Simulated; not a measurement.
# Lattice vibrations of BeS along high-symmetry lines

BeS in the cubic space group F4̄3m, a = 4.876 Å. Frequencies computed with PBE from force constants that density-functional perturbation theory gave on 4 × 4 × 4 wavevectors (a plane-wave cutoff of 420 eV and 8 × 8 × 8 k-points), at the computed lattice constants. The density of states beside it is slightly smoothed.

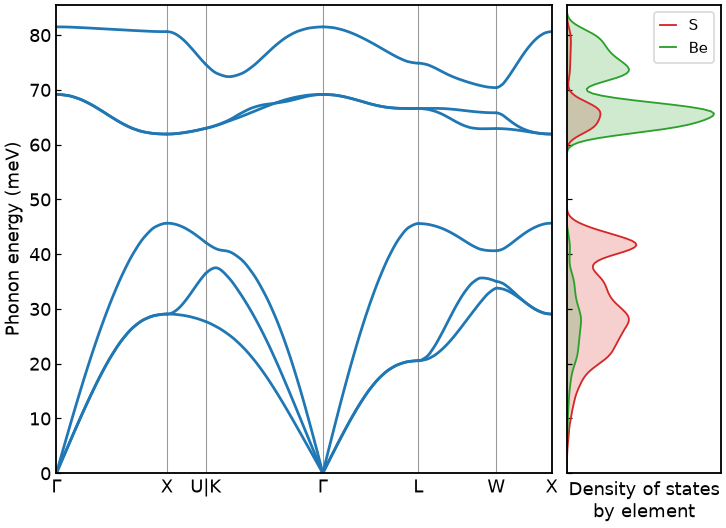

Six branches are drawn, three for each of the two atoms of the primitive cell. Between 45.6 and 61.9 meV there are no modes; this gap parts the acoustic from the optical branches. Under the gap S carries about 85 % of the kinetic energy, over it Be carries about 85 %. Along Γ–X, for example, the two lowest branches coincide: they are the transverse acoustic pair, which reaches 29.0 meV at X. The LO–TO splitting is included. It puts the highest mode at Γ, approached from X, at 81.5 meV; without it all modes there would lie at 69.2 meV or below.

| point | frequencies (meV) |
| --- | --- |
| Γ | 0.0 (3×), 69.2 (2×), 81.5 |
| X | 29.0 (2×), 45.6, 61.9 (2×), 80.6 |
| U, K | 27.7, 36.5, 42.1, 62.9, 63.0, 74.6 |
| L | 20.5 (2×), 45.6, 66.6 (2×), 74.9 |
| W | 33.8, 35.0, 40.6, 62.9, 65.8, 70.4 |

Cost of the run (DFPT phonons, PBE, BeS, 2 atoms, k-mesh 8×8×8, cutoff 420 eV, q-mesh 4×4×4): 43 s of wall time on 2 threads of Arm Neoverse V2, shared host.
